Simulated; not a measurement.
# How the atoms sit in SiO₂

SiO₂ (space group C222₁, No. 20), a = 4.988 Å, b = 8.839 Å and c = 8.319 Å. The picture shows the structure after relaxing cell and atoms with PBEsol.

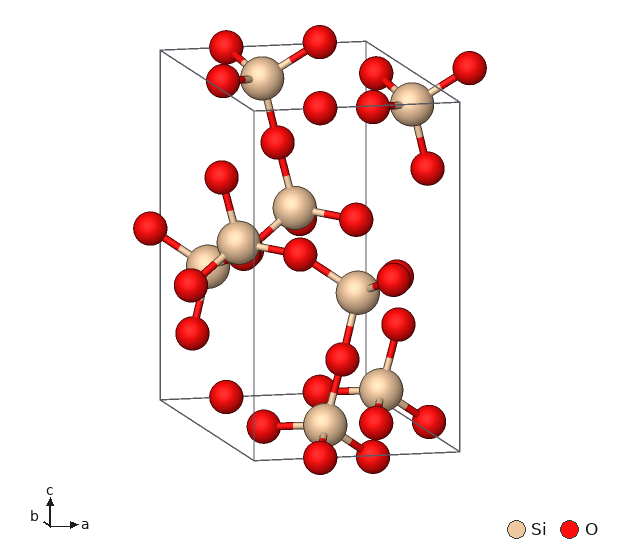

Thin lines mark the conventional cell. Atoms beyond the cell are drawn where they complete the neighbours of those inside.

## Questions

1. How many O atoms surround each Si, and how are they arranged?
2. And seen from O: to which atoms is it bound?
3. Which formula do these two numbers give?

## Answers

1. Four O, at the corners of a tetrahedron, 1.61–1.62 Å away.
2. To two Si.
3. Each Si has 4 bonds to O and each O has 2 to Si, so there are 4/2 = 2 O for each Si: SiO₂.

This is not the usual form of SiO₂, which has the space group P3₁21.

Run time: 3.2 min on 4 threads of Arm Neoverse V1, shared host (cell relaxation, PBEsol, SiO2, 12 atoms, k-mesh 6×4×6, cutoff 600 eV).
